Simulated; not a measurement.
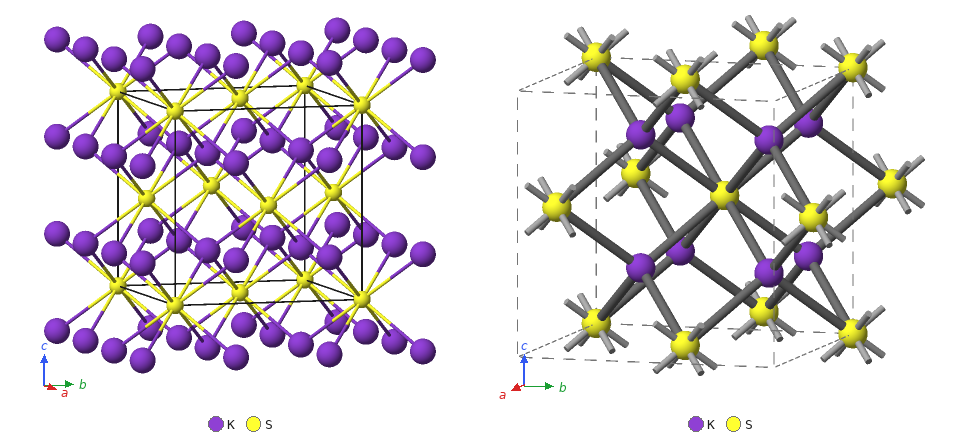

Left: the structure. Right: its underlying net. Nodes are coloured by element. Short stubs are edges that leave the cut-out.

K₂S (space group Fm-3m, No. 225). Coordinates: a calculation's input that goes back to an entry of the Crystallography Open Database (an earlier step may have relaxed or displaced it).

Bonds are taken as K–S below 3.6 Å. Simplification: prune 0- and 1-connected atoms, fold 2-connected ones into links.

The result is a binodal (4,8)-connected, three-periodic net: K is a 4-connected node; S is an 8-connected node, in the ratio 2:1. It is the flu net, known from fluorite. It is a single net, without interpenetration.

```csv
node,links,point symbol,coordination sequence
K,4,4⁶,4 22 24 82 64 182
S,8,4¹²·6¹²·8⁴,8 12 48 42 128 92
```

Timing: the PBEsol single point behind this (3 atoms in its input) took 1.3 s of wall time on one thread of Arm Neoverse V2, with a peak memory of 0.31 GiB. The host was shared, and the program was a development build.
